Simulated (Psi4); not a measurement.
# C2H7N (SMILES CNC) at HF/cc-pVDZ

What is the vertical singlet–triplet gap of C2H7N at HF/cc-pVDZ? 

Program for the calculation: Psi4 1.11.

2 further runs of the same task are left out: 2 set aside as unsound or not needed.

**Measured values to compare with.**

NIST CCCBDB quotes, for the gas: dipole moment 1.03 D.

How close the calculation comes is told below.

## Step 1: Starting point

C2H7N: 10 atoms, total charge 0, spin state singlet. As SMILES, `CNC`. Geometry: relaxed at PBE0-D4/def2-TZVP.

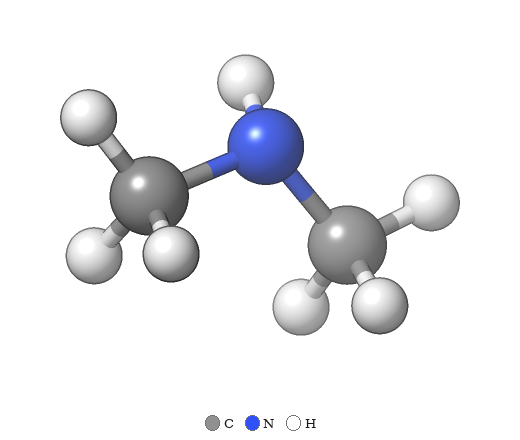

The structure, seen from a chosen angle (carbon grey, nitrogen blue, hydrogen white).

## Step 2: The energy at HF/cc-pVDZ

The input, calc.dat:

```
memory 1.6 GB

molecule system {
  0 1
  C     -0.856700     0.407300    -0.748800
  N     -0.459900    -0.174400     0.512500
  C      0.945800    -0.503900     0.558500
  H     -1.910600     0.690500    -0.714000
  H     -0.740700    -0.334800    -1.544500
  H     -0.268400     1.295100    -1.038900
  H     -0.689100     0.456900     1.268600
  H      1.158300    -1.294800    -0.167100
  H      1.207400    -0.885700     1.547500
  H      1.613700     0.343700     0.326200
  symmetry c1
  no_reorient
  no_com
}

set {
  puream        true
  e_convergence 1e-09
  d_convergence 1e-08
  scf_type      pk
}

result = energy('scf/cc-pVDZ')
```

Launch:

```
$ psi4 -i calc.dat -o calc.out -n 1
```

calc.out:

```text
[...]
  Running in c1 symmetry.
[...]
  Nuclear repulsion =   84.520059176913307
[...]
  Multiplicity = 1
[...]
  Nalpha       = 13
  Nbeta        = 13
[...]
    Number of basis functions: 77
[...]
   @RHF iter   1:  -134.15846881425838   -4.82215e-01   4.91826e-03 DIIS/ADIIS
[...]
   @RHF iter  11:  -134.25136303293164   -3.09797e-12   3.47496e-09 DIIS
[...]
    Orbital Energies [Eh]
    ---------------------
    Doubly Occupied:
       1A    -15.537178     2A    -11.244179     3A    -11.244162
       4A     -1.199409     5A     -0.943982     6A     -0.849319
       7A     -0.658299     8A     -0.609423     9A     -0.588742
      10A     -0.532973    11A     -0.506214    12A     -0.502533
      13A     -0.362199
[...]
  @RHF Final Energy:  -134.25136303293164
   => Energetics <=
    Nuclear Repulsion Energy =             84.5200591769133069
    One-Electron Energy =                -347.9856215963119439
    Two-Electron Energy =                 129.2141993864669871
    Total Energy =                       -134.2513630329316356
[...]
 Multipole Moments:
 ------------------------------------------------------------------------------------
     Multipole            Electronic (a.u.)      Nuclear  (a.u.)        Total (a.u.)
 ------------------------------------------------------------------------------------
 L = 1.  Multiply by 2.5417464519 to convert [e a0] to [Debye]
 Dipole X            :          4.5332691           -4.3730152            0.1602539
 Dipole Y            :          3.2432945           -2.8903361            0.3529584
 Dipole Z            :         -3.9878180            4.0128334            0.0250154
 Magnitude           :                                                    0.3884414
[...]
```

Wall time 4.5 s (1 thread of Intel Xeon Platinum 8259CL at 2.50GHz (Skylake/Cascade Lake), shared host); peak memory 0.28 GiB.

## Step 3: The triplet: energy and forces at UHF/cc-pVDZ

The input, calc.inp:

```
memory 1600 MB

molecule m {
  0 3
  C     -0.856700     0.407300    -0.748800
  N     -0.459900    -0.174400     0.512500
  C      0.945800    -0.503900     0.558500
  H     -1.910600     0.690500    -0.714000
  H     -0.740700    -0.334800    -1.544500
  H     -0.268400     1.295100    -1.038900
  H     -0.689100     0.456900     1.268600
  H      1.158300    -1.294800    -0.167100
  H      1.207400    -0.885700     1.547500
  H      1.613700     0.343700     0.326200
  symmetry c1
}

set reference uhf
set puream true
set e_convergence 1e-09
set d_convergence 1e-08
set scf_type pk
set maxiter 200

e, wfn = gradient("hf/cc-pVDZ", return_wfn=True)
print_variables()
```

Launch:

```
$ psi4 -i calc.inp -o calc.out -n 1
```

calc.out, cut to the lines that bear on the results:

```text
[...]
  Running in c1 symmetry.
[...]
  Nuclear repulsion =   84.520059176913307
[...]
  Multiplicity = 3
[...]
  Nalpha       = 14
  Nbeta        = 12
[...]
    Number of basis functions: 77
[...]
   @UHF iter   1:  -133.90562411378883   -2.29371e-01   4.24424e-03 DIIS/ADIIS
[...]
   @UHF iter  17:  -134.02763116869369   -5.03064e-12   9.00627e-09 DIIS
[...]
   @S^2 Observed:                2.012462012E+00
[...]
  @UHF Final Energy:  -134.02763116869369
   => Energetics <=
    Nuclear Repulsion Energy =             84.5200591769133069
    One-Electron Energy =                -346.1925319143587103
    Two-Electron Energy =                 127.6448415687517013
    Total Energy =                       -134.0276311686936879
  UHF NO Occupations:
  HONO-2 :   12  A 1.9978979
  HONO-1 :   13  A 1.0000000
[...]
 Multipole Moments:
 ------------------------------------------------------------------------------------
     Multipole            Electronic (a.u.)      Nuclear  (a.u.)        Total (a.u.)
 ------------------------------------------------------------------------------------
 L = 1.  Multiply by 2.5417464519 to convert [e a0] to [Debye]
 Dipole X            :         -0.3820543            1.0762554            0.6942011
 Dipole Y            :         -1.4696287            0.7389930           -0.7306357
 Dipole Z            :         -0.4980267           -0.9685735           -1.4666002
 Magnitude           :                                                    1.7795111
[...]
  -Total Gradient:
     Atom            X                  Y                   Z
    ------   -----------------  -----------------  -----------------
       1        0.027278211256     0.022011342425     0.029171649912
       2       -0.071792771648    -0.008590496914     0.093004295966
       3       -0.014622048035     0.043174264511    -0.001300561046
       4       -0.001685134638    -0.002300811015    -0.006656902946
       5       -0.001439364752    -0.001893571848    -0.001405387252
       6       -0.000642383887     0.007168386518    -0.017645639252
       7        0.039809093340    -0.048982292657    -0.089028457936
       8        0.000236930913    -0.002723743117    -0.000149338108
       9        0.004338296211    -0.005359542187    -0.002243556735
      10        0.018519171240    -0.002503535717    -0.003746102603
[...]
```

Wall time 9 s (1 thread of Intel Xeon Platinum 8259CL at 2.50GHz (Skylake/Cascade Lake), shared host); peak memory 0.28 GiB.

## Step 4: Results

At HF/cc-pVDZ:

```
                                        quantity          value
                           singlet: total energy  -134.25136 Eh
                          singlet: dipole moment         0.99 D
                            singlet: HOMO energy       -9.86 eV
                            singlet: LUMO energy        5.01 eV
                          singlet: HOMO–LUMO gap       14.86 eV
                           triplet: total energy  -134.02763 Eh
                          triplet: dipole moment         4.52 D
     triplet: HOMO energy (highest over α and β)       -2.04 eV
      triplet: LUMO energy (lowest over α and β)        1.15 eV
                                   triplet: ⟨S²⟩          2.012
               triplet: largest force on an atom     6.058 eV/Å
vertical energy of the triplet above the singlet       6.088 eV
```

**Reading.** At this shape the triplet lies 6.09 eV (587 kJ/mol) above the singlet. At HF/cc-pVDZ: Experiment gives 1.03 D for the dipole moment (NIST CCCBDB), so the computed value is 0.04 D (4 %) too low.
